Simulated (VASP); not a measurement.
# GdSi2Rh2: structure and properties in VASP

Aim: relax GdSi2Rh2 with LDA + U, compute its properties on that cell and hold them against experiment. The steps: first try, relaxing cell and atoms (LDA + U), second relaxation, single point with fields (LDA + U), band structure (LDA + U), density of states (LDA + U), vibrations at Γ (LDA + U), field gradients at the nuclei (LDA + U) and independent-particle dielectric function (LDA + U). The start is a computed cell from the Materials Project.

Program: VASP 6.6.1. Level of theory: LDA, DFT+U (Gd f 7 eV, Rh d 4 eV), spin-polarised from a ferromagnetic start; plane waves and PAW (Gd, Si, Rh_pv). Results are calculated unless marked as measured.

The experiments to compare with:

“Single crystal growth and characterization of GdRh2Si2” (2016, arxiv:1612.00781) reports for GdRh2Si2, ThCr2Si2-type tetragonal, by powder X-ray diffraction (crushed indium-flux-grown single crystals): lattice constant a 4.042 ± 0.002 Å [measurement temperature not stated; crushed flux-grown crystals]; lattice constant c 9.986 ± 0.004 Å [measurement temperature not stated; crushed flux-grown crystals].

Report form: the programs' logs are mostly left out.

## 1. The structure

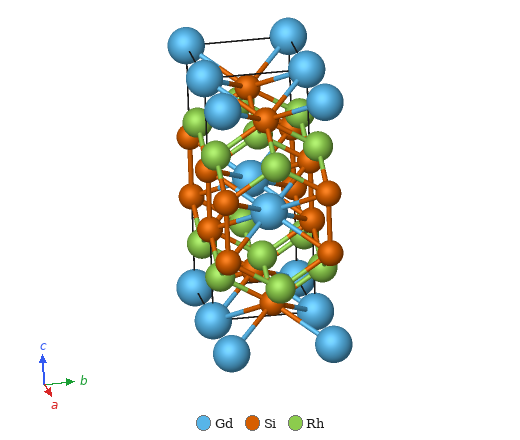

Start, viewed slightly off an axis; gadolinium blue, silicon orange, rhodium green. 2×1×1 cells are drawn. This picture shows the conventional cell, with its axes. Some periodic images of atoms are drawn too.

As a file:

```xyz
5
Lattice="-2.0271 2.0271 5.0064 2.0271 -2.0271 5.0064 2.0271 2.0271 -5.0064" Properties=species:S:1:pos:R:3 pbc="T T T"
Gd    0.0000    0.0000    0.0000
Si    0.0000    0.0000    6.2393
Si    0.0000    0.0000    3.7735
Rh    0.0000    2.0271    2.5032
Rh    2.0271    0.0000    2.5032
```

## 2. First try

This run is made with a changed input; what comes of it follows.

INCAR

```
SYSTEM = GdSi2Rh2
PREC = Accurate
ENCUT = 450
EDIFF = 1E-06
NELM = 78
ISMEAR = 1
SIGMA = 0.2
LREAL = .FALSE.
ALGO = Normal
GGA = CA
NBANDS = 37
ISPIN = 2
MAGMOM = 7 0 0 0.6 0.6
LDAU = .TRUE.
LDAUTYPE = 2
LDAUL = 3 -1 2
LDAUU = 7 0 4
LDAUJ = 0 0 0
LDAUPRINT = 1
LASPH = .TRUE.
LMAXMIX = 6
AMIX = 0.2
BMIX = 1E-04
AMIX_MAG = 0.8
BMIX_MAG = 1E-04
LORBIT = 11
LWAVE = .FALSE.
LCHARG = .FALSE.
KPAR = 4
IBRION = 3
NSW = 30
ISIF = 3
EDIFFG = -0.01
POTIM = 3
```

POSCAR

```
GdSi2Rh2
1.0
   -2.0271211900      2.0271211900      5.0063684800
    2.0271211900     -2.0271211900      5.0063684800
    2.0271211900      2.0271211900     -5.0063684800
Gd Si Rh
1 2 2
Direct
    0.0000000000      0.0000000000      0.0000000000
    0.6231337200      0.6231337200      0.0000000000
    0.3768662800      0.3768662800      0.0000000000
    0.7500000000      0.2500000000      0.5000000000
    0.2500000000      0.7500000000      0.5000000000
```

KPOINTS

```
Automatic mesh
0
Gamma
7 7 7
0 0 0
```

Potentials, in the order of the species: Gd, Si and Rh_pv (PBE family, release 64).

On the command line:

```sh
> mpirun -np 4 vasp_std
```

It took 1.9 min on 4 MPI ranks of Intel Xeon Platinum 8259CL at 2.50GHz (Skylake/Cascade Lake), shared host.

The run ended with an error.

VASP's message: “ERROR FEXCF: supplied exchange-correlation table is too small, maximal index : 4518”. No number of this run is used.

The fault in the input: ionic step far too long (POTIM = 3.0 and IBRION = 3). Lower POTIM, or use IBRION = 2.

## 3. Relaxing cell and atoms (LDA + U)

Properties are meant for the cell that this level of theory prefers, so cell and atoms are relaxed first (ISIF = 3) until forces and stress are small; EDIFFG sets the threshold.

Edit INCAR of step 2 so:

```diff
@@ -4,3 +4,3 @@
 EDIFF = 1E-06
-NELM = 78
+NELM = 150
 ISMEAR = 1
@@ -29,6 +29,5 @@
 KPAR = 4
-IBRION = 3
-NSW = 30
+IBRION = 2
+NSW = 60
 ISIF = 3
 EDIFFG = -0.01
-POTIM = 3
```

POSCAR is that of step 2.

KPOINTS is that of step 2.

On the command line:

```sh
> mpirun -np 4 vasp_std
```

Elapsed: 11 min, on 4 MPI ranks; peak memory 1.4 GiB; 45 min of CPU time.

The cell holds one magnetic atom, so no antiferromagnetic order fits into it. Experiment finds antiferromagnetic order in this phase (below 107 K, arxiv:1612.00781), so this ferromagnetic run describes another state. A U on the itinerant d states of such a compound is hard to justify; it moves the bands at the Fermi level and favours large moments. The PAW data sets were made with PBE, a small mismatch for LDA. The run keeps the 16 symmetry operations of its start, so it cannot find a distortion of lower symmetry.

Relaxation path:

```csv
step,energy less that of the first step (eV),largest force (eV/Å),pressure (GPa),volume (Å³)
1,0.0000,0.5127,-8.83,82.29
2,0.2490,1.1789,19.53,71.95
3,-0.1227,0.0001,-0.28,78.31
4,-0.1228,0.0143,-0.06,78.21
5,-0.1228,0.0264,0.14,78.13
6,-0.1228,0.0099,-0.22,78.27
7,-0.1228,0.0066,-0.06,78.21
8,-0.1228,0.0083,-0.08,78.20
9,-0.1228,0.0177,0.06,78.16
10,-0.1228,0.0112,0.02,78.19
11,-0.1228,0.0104,0.05,78.19
12,-0.1228,0.0094,0.03,78.20
```

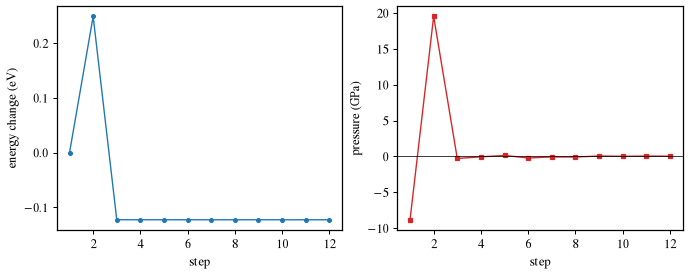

Energy and pressure along the relaxation.

```csv
"conventional cell, symmetrised",before,after,change
a (Å),4.054,3.984,-1.7 %
b (Å),4.054,3.984,-1.7 %
c (Å),10.013,9.851,-1.6 %
volume (Å³/atom),16.46,15.64,-5.0 %
```

The relaxed structure:

```xyz
5
Lattice="-1.9922 1.9922 4.9256 1.9922 -1.9922 4.9256 1.9922 1.9922 -4.9256" Properties=species:S:1:pos:R:3 pbc="T T T"
Gd    0.0000    0.0000    0.0000
Si    0.0000    0.0000    6.1470
Si    0.0000    0.0000    3.7043
Rh    0.0000    1.9922    2.4628
Rh    1.9922    0.0000    2.4628
```

Numbers from this step:

- electrons: 56
- bands: 37
- irreducible k-points: 40
- symmetry operations: 16
- free energy (TOTEN): -38.86 eV
- energy at zero smearing: -38.86 eV
- Fermi energy: 8.890 eV
- pressure: 0.02947 GPa
- moment of the cell, from the last line of the log: 7.245 μB
- metallic: yes
- SCF cycles over all ionic steps: 112

Spin moment in the PAW sphere by atom:

```csv
atom,spin moment in the PAW sphere (μB)
Gd1,6.94
Si2,0.00
Si3,0.00
Rh4,0.01
Rh5,0.01
```

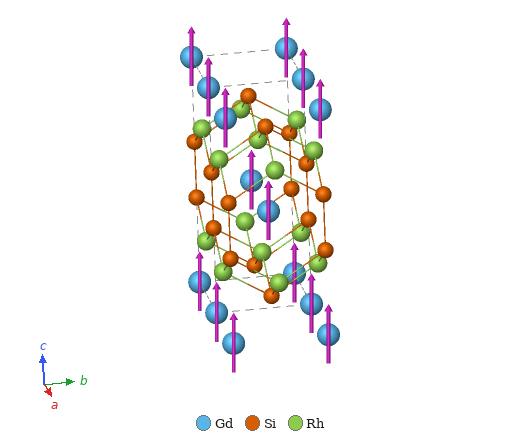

Spin moment in the PAW sphere as arrows, the longest 6.94 μB. Up and down stand for the sign. Arrows give size and sign along the axis of quantisation, drawn up and down the page. 2×1×1 conventional cells are drawn. Some periodic images of atoms are drawn too.

It ends with a largest force of 0.009 eV/Å and a pressure of 0.03 GPa.

## 4. Second relaxation

A relaxation keeps the plane waves of the cell it began with, so it is repeated from the new cell, on a basis made for it.

INCAR is that of step 3.

POSCAR

```
GdSi2Rh2
1.0
   -1.9922002934      1.9922002934      4.9256153190
    1.9922002934     -1.9922002934      4.9256153190
    1.9922002934      1.9922002934     -4.9256153190
Gd Si Rh
1 2 2
Direct
    0.0000000000      0.0000000000      0.0000000000
    0.6239806994      0.6239806994      0.0000000000
    0.3760193006      0.3760193006      0.0000000000
    0.7500000000      0.2500000000      0.5000000000
    0.2500000000      0.7500000000      0.5000000000
```

KPOINTS is that of step 3.

On the command line:

```sh
> mpirun -np 4 vasp_std
```

Run time: 4.5 min. Hardware: 4 MPI ranks; peak memory 1.3 GiB.

Little changed from the start: no atom moved by 0.005 Å and no cell edge by 0.1 %.

Numbers from this step:

| Item | Value |
| --- | --- |
| free energy (TOTEN) | -38.85 eV |
| energy at zero smearing | -38.85 eV |
| Fermi energy | 8.894 eV |
| pressure | -0.01487 GPa |
| SCF cycles over all ionic steps | 46 |

It ends with a largest force of 0.010 eV/Å and a pressure of -0.01 GPa. The volume moved by only 0.03 %, so the volume is settled.

## 5. Single point with fields (LDA + U)

A single point on the relaxed cell gives a clean self-consistent state, with density, ELF and potential written out.

Edit INCAR of step 4 so:

```diff
@@ -27,7 +27,5 @@
 LWAVE = .FALSE.
-LCHARG = .FALSE.
-KPAR = 4
-IBRION = 2
-NSW = 60
-ISIF = 3
-EDIFFG = -0.01
+LCHARG = .TRUE.
+ISIF = 2
+LELF = .TRUE.
+LVHAR = .TRUE.
```

POSCAR

```
GdSi2Rh2
1.0
   -1.9920775100      1.9920775100      4.9248211140
    1.9920775100     -1.9920775100      4.9248211140
    1.9920775100      1.9920775100     -4.9248211140
Gd Si Rh
1 2 2
Direct
    0.0000000000      0.0000000000      0.0000000000
    0.6239707304      0.6239707304      0.0000000000
    0.3760292696      0.3760292696      0.0000000000
    0.7500000000      0.2500000000      0.5000000000
    0.2500000000      0.7500000000      0.5000000000
```

KPOINTS is that of step 4.

On the command line:

```sh
> mpirun -np 4 vasp_std
```

Wall time 2.2 min (4 MPI ranks); peak memory 0.8 GiB.

With spin, VASP writes an ELF for each channel.

This step gave:

```yaml
scf_cycles: 20
bands: 40
pressure: -0.04313 GPa
```

Valence electrons inside each PAW sphere by angular momentum. Sphere charges, by row:

```csv
atom,s (e),p (e),d (e),f (e),tot (e)
Gd1,2.028,5.597,0.592,6.952,15.17
Si2,0.757,0.911,0,0,1.669
Si3,0.757,0.911,0,0,1.669
Rh4,0.389,6.356,7.492,0,14.24
Rh5,0.389,6.356,7.492,0,14.24
```

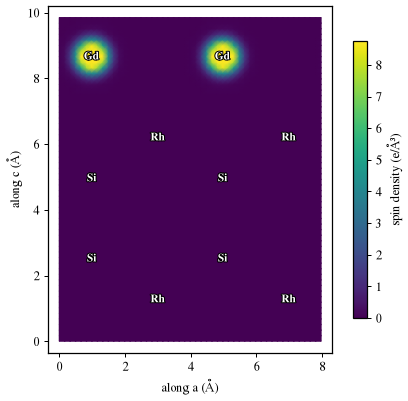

Spin density in the ac plane of the conventional cell at fractional y = 0.000, with atoms of Gd and Si and Rh within 0.2 Å of it. The map starts off the cell's origin, so that atoms lie inside it.

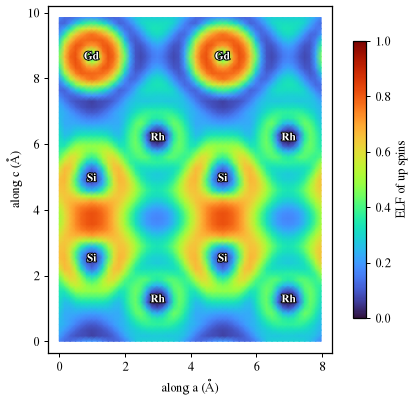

ELF of up spins in the ac plane of the conventional cell at fractional y = 0.000, with atoms of Gd and Si and Rh within 0.2 Å of it. It is the smooth field of the valence electrons, not physical close to the nuclei. The map starts off the cell's origin, so that atoms lie inside it.

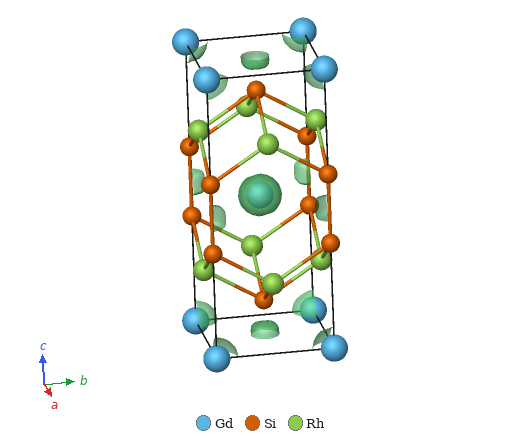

Surface of ELF of up spins = 0.74.

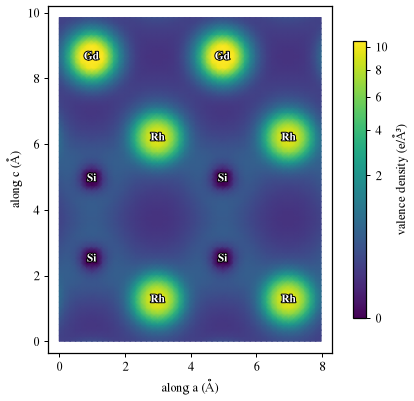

Valence density in the ac plane of the conventional cell at fractional y = 0.000, with atoms of Gd and Si and Rh within 0.2 Å of it. It is the smooth field of the valence electrons, not physical close to the nuclei. The map starts off the cell's origin, so that atoms lie inside it. The colour scale is stretched toward low values.

In this run the pressure is -0.04 GPa, small enough to go on.

## 6. Band structure (LDA + U)

Levels along the symmetry lines show where the bands peak and cross; KPOINTS_OPT computes them in the converged potential.

Edit INCAR of step 5 so:

```diff
@@ -10,5 +10,5 @@
 GGA = CA
-NBANDS = 37
+NBANDS = 46
 ISPIN = 2
-MAGMOM = 7 0 0 0.6 0.6
+MAGMOM = 6.936 -0.004 -0.004 0.01 0.01
 LDAU = .TRUE.
@@ -27,5 +27,3 @@
 LWAVE = .FALSE.
-LCHARG = .TRUE.
-ISIF = 2
-LELF = .TRUE.
-LVHAR = .TRUE.
+LCHARG = .FALSE.
+KPAR = 4
```

POSCAR is that of step 5.

KPOINTS is that of step 5.

KPOINTS_OPT

```
Line mode
16
Line-mode
Reciprocal
  0.00000000   0.00000000   0.00000000 GAMMA
 -0.50000000   0.50000000   0.00000000 X

 -0.50000000   0.50000000   0.00000000 X
 -0.50000000   0.50000000  -0.08180909 Y

 -0.50000000   0.50000000  -0.08180909 Y
 -0.29090454   0.29090454  -0.29090454 S

 -0.29090454   0.29090454  -0.29090454 S
  0.00000000   0.00000000   0.00000000 GAMMA

  0.00000000   0.00000000   0.00000000 GAMMA
  0.50000000   0.50000000  -0.50000000 Z

  0.50000000   0.50000000  -0.50000000 Z
  0.29090454   0.70909546  -0.70909546 S1

  0.29090454   0.70909546  -0.70909546 S1
  0.00000000   0.50000000  -0.50000000 N

  0.00000000   0.50000000  -0.50000000 N
 -0.25000000   0.75000000  -0.25000000 P

 -0.25000000   0.75000000  -0.25000000 P
  0.08180909   0.91819091  -0.50000000 Y1

  0.08180909   0.91819091  -0.50000000 Y1
  0.50000000   0.50000000  -0.50000000 Z

 -0.50000000   0.50000000   0.00000000 X
 -0.25000000   0.75000000  -0.25000000 P
```

On the command line:

```sh
> mpirun -np 4 vasp_std
```

The job ended after 6.4 min (4 MPI ranks; peak memory 2 GiB).

Spin-orbit coupling is off here; with elements this heavy it splits and shifts levels by tenths of an eV or more.

Numbers from this step:

* SCF cycles: 18
* bands: 46
* Fermi energy: 8.893 eV
* pressure: -0.03502 GPa

Spin up. The electronic bands at the labelled points (eV, zero at the Fermi level; # counts the bands kept):

```csv
point,#18,#19,#20,#21,#22,#23,#24,#25
Γ,-1.95,-1.01,-1.01,-0.85,0.10,2.41,2.41,2.61
X,-2.42,-2.36,-1.62,-1.62,0.63,0.86,3.55,3.90
Y,-2.83,-2.42,-1.40,-1.02,0.63,1.02,3.58,3.80
S,-3.02,-2.82,-0.21,0.19,0.63,2.48,2.79,3.46
Γ,-1.95,-1.01,-1.01,-0.85,0.10,2.41,2.41,2.61
Z,-0.31,-0.31,-0.03,0.10,1.19,2.22,3.43,3.43
S1,-3.02,-2.82,-0.21,0.19,0.63,2.48,2.79,3.46
N,-3.27,-2.42,-1.80,-0.34,1.80,2.33,2.87,3.86
P,-2.37,-2.36,-1.64,-1.64,0.76,0.76,3.02,4.19
Y1,-2.83,-2.42,-1.40,-1.02,0.63,1.02,3.58,3.80
Z,-0.31,-0.31,-0.03,0.10,1.19,2.22,3.43,3.43
jump to X,-2.42,-2.36,-1.62,-1.62,0.63,0.86,3.55,3.90
P,-2.37,-2.36,-1.64,-1.64,0.76,0.76,3.02,4.19
```

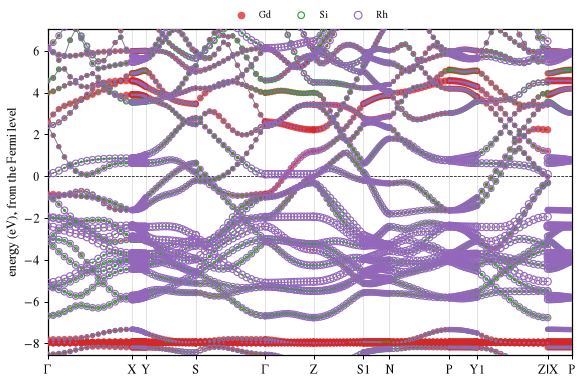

Electronic bands along the path; dots are coloured as in the legend, and their area grows with the weight.

Spin down. Electronic bands along the path, in eV, zero at the Fermi level; # counts the bands kept:

```csv
point,#11,#12,#13,#14,#15,#16,#17,#18
Γ,-1.93,-0.79,-0.79,-0.41,0.15,2.08,2.08,3.41
X,-2.39,-2.35,-1.36,-1.35,0.71,0.96,3.01,3.52
Y,-2.78,-2.40,-1.20,-0.80,0.71,1.12,3.10,3.51
S,-3.00,-2.79,0.08,0.23,0.73,2.78,3.11,3.50
Γ,-1.93,-0.79,-0.79,-0.41,0.15,2.08,2.08,3.41
Z,-0.26,-0.26,0.15,0.24,1.54,2.97,3.42,3.49
S1,-3.00,-2.79,0.08,0.23,0.73,2.78,3.11,3.50
N,-3.27,-2.47,-1.61,-0.03,2.08,2.19,3.25,3.51
P,-2.37,-2.26,-1.37,-1.37,0.85,0.85,2.86,3.60
Y1,-2.78,-2.40,-1.20,-0.80,0.71,1.12,3.10,3.51
Z,-0.26,-0.26,0.15,0.24,1.54,2.97,3.42,3.49
jump to X,-2.39,-2.35,-1.36,-1.35,0.71,0.96,3.01,3.52
P,-2.37,-2.26,-1.37,-1.37,0.85,0.85,2.86,3.60
```

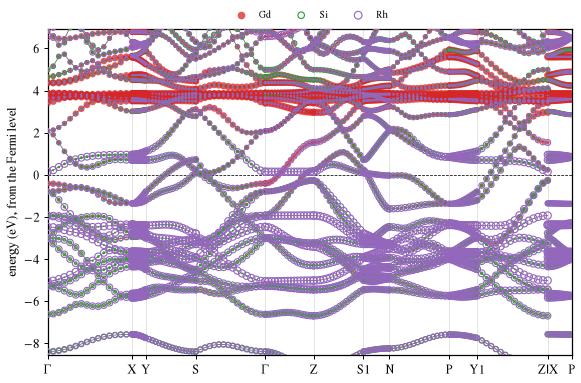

Electronic bands along the path; dots are coloured as in the legend, and their area grows with the weight.

There is no gap at this level.

## 7. Density of states (LDA + U)

A density of states needs more k-points than a total energy; ISMEAR = -5 takes tetrahedra, and LORBIT projects the states on the PAW spheres. The mesh is finer than in the run before.

Edit INCAR of step 6 so:

```diff
@@ -5,3 +5,3 @@
 NELM = 150
-ISMEAR = 1
+ISMEAR = -5
 SIGMA = 0.2
@@ -29 +29,2 @@
 KPAR = 4
+NEDOS = 2001
```

POSCAR is that of step 6.

KPOINTS

```
Automatic mesh
0
Gamma
10 10 10
0 0 0
```

On the command line:

```sh
> mpirun -np 4 vasp_std
```

Wall time 5 min (4 MPI ranks); peak memory 2.2 GiB.

Flat bands give spikes narrower than the energy grid here, so the curve is not tabled. With tetrahedra the forces and stress of a metal are not exact derivatives of the energy.

This step gave:

```
irreducible k-points                              : 102
free energy (TOTEN)                               : -38.87 eV
Fermi energy                                      : 8.864 eV
pressure                                          : 0.001086 GPa
moment of the cell, from the last line of the log : 7.217 μB
DOS at the Fermi level                            : 1.775 states/eV/cell
```

The finer mesh and the other smearing move the Fermi level by -0.03 eV from the 7×7×7 run, a small shift, which tests the Fermi level alone.

## 8. Vibrations at Γ (LDA + U)

Zone-centre modes test whether the atoms sit at a minimum within this cell. IBRION = 6 takes the force constants from differences of forces between displaced cells, so the forces must be tight.

Edit INCAR of step 7 so:

```diff
@@ -3,5 +3,5 @@
 ENCUT = 450
-EDIFF = 1E-06
+EDIFF = 1E-08
 NELM = 150
-ISMEAR = -5
+ISMEAR = 1
 SIGMA = 0.2
@@ -10,3 +10,3 @@
 GGA = CA
-NBANDS = 46
+NBANDS = 37
 ISPIN = 2
@@ -29,2 +29,6 @@
 KPAR = 4
-NEDOS = 2001
+IBRION = 6
+NFREE = 2
+POTIM = 0.015
+ISIF = 2
+NSW = 1
```

POSCAR is that of step 7.

KPOINTS

```
Automatic mesh
0
Gamma
11 11 11
0 0 0
```

On the command line:

```sh
> mpirun -np 4 vasp_std
```

Elapsed: 78 min, on 4 MPI ranks; peak memory 8.2 GiB; 5.2 h of CPU time.

The last energy, forces, stress and levels in OUTCAR belong to the last displaced cell, not to the cell of POSCAR. DFT+U on an f shell has many metastable occupations, and no search among them was made. A U on the itinerant d states of such a compound is hard to justify; it moves the bands at the Fermi level.

This step gave:

* bands: 37
* irreducible k-points: 126
* pressure of the cell: -0.06267 GPa
* largest force of the cell: 0.03721 eV/Å

Modes at Γ, with each element's share of the kinetic energy:

```csv
mode,frequency (cm⁻¹),symmetry,Gd %,Si %,Rh %
1,-0.1,acoustic,37,13,49
2,-0.1,acoustic,37,13,49
3,-0.1,acoustic,37,13,49
4,120.5,Eu,61,2,37
5,120.5,Eu,61,2,37
6,141.6,A2u,62,5,33
7,169.4,Bg,0,0,100
8,219.3,Eg,0,23,77
9,219.3,Eg,0,23,77
10,329.3,A2u,0,82,18
11,350.2,Eu,1,84,14
12,350.2,Eu,1,84,14
13,361.4,Eg,0,77,23
14,361.4,Eg,0,77,23
15,443.9,A1g,0,100,0
```

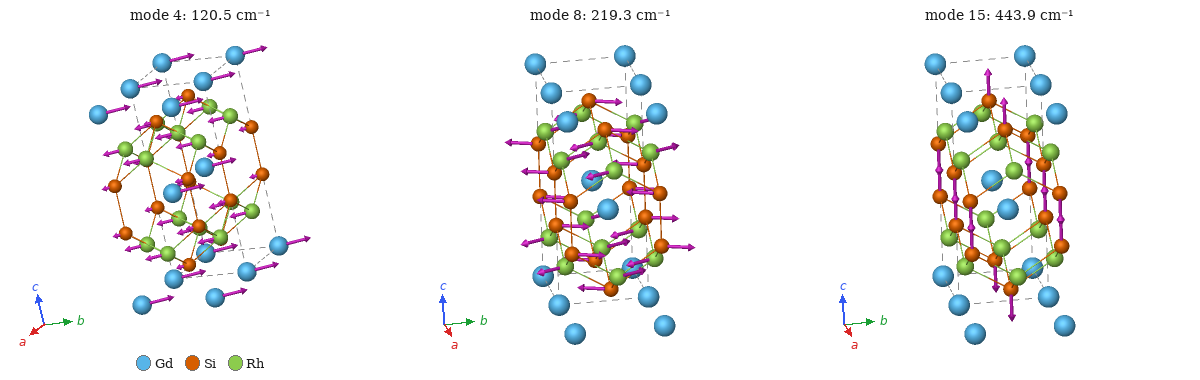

Displacement patterns of modes 4, 8 and 15 at Γ; arrows are exaggerated. 2×1×1 conventional cells are drawn. Some periodic images of atoms are drawn too.

The three acoustic modes lie within 0.1 cm⁻¹ of zero, and all others are real. By the characters of their eigenvectors the optical modes sort into (cm⁻¹) Raman active: Bg 169, Eg 219, Eg 361, A1g 444; infrared active: Eu 121, A2u 142, A2u 329, Eu 350. B labels carry no number here, since it depends on the setting of the axes. With a centre of inversion no mode is active in both.

## 9. Field gradients at the nuclei (LDA + U)

Field gradients probe how far the charge around each nucleus departs from cubic symmetry; LASPH keeps the non-spherical terms inside the spheres.

Edit INCAR of step 8 so:

```diff
@@ -3,3 +3,3 @@
 ENCUT = 450
-EDIFF = 1E-08
+EDIFF = 1E-07
 NELM = 150
@@ -29,6 +29,2 @@
 KPAR = 4
-IBRION = 6
-NFREE = 2
-POTIM = 0.015
-ISIF = 2
-NSW = 1
+LEFG = .TRUE.
```

POSCAR is that of step 8.

KPOINTS

```
Automatic mesh
0
Gamma
7 7 7
0 0 0
```

On the command line:

```sh
> mpirun -np 4 vasp_std
```

The job ended after 1.9 min (4 MPI ranks; peak memory 1.4 GiB; 7.7 min of CPU time).

Numbers from this step:

- SCF cycles: 21
- irreducible k-points: 40
- free energy (TOTEN): -38.85 eV
- Fermi energy: 8.894 eV
- pressure: -0.04171 GPa
- moment of the cell, from the last line of the log: 7.245 μB

(Part 1 of 2 ends here.)

[Lines on the potential files, build, host, timing and source positions are cut from VASP's logs without a mark.]

[Logs are printed without paths, hosts, clocks, repeated set-up lines and the standing remarks that a program may print on its own settings, such as how far it seeks lower states.]

[Hosts, paths, dates, database ids (printed as entryN), source tags and the programs' standing remarks are cut or masked in the printed files.]

[A measured line is paired with the nearest computed mode of its activity, which favours agreement.]

[In band tables of VASP the shares of atoms and orbitals are scaled to a sum of 1 inside the atoms' spheres.]
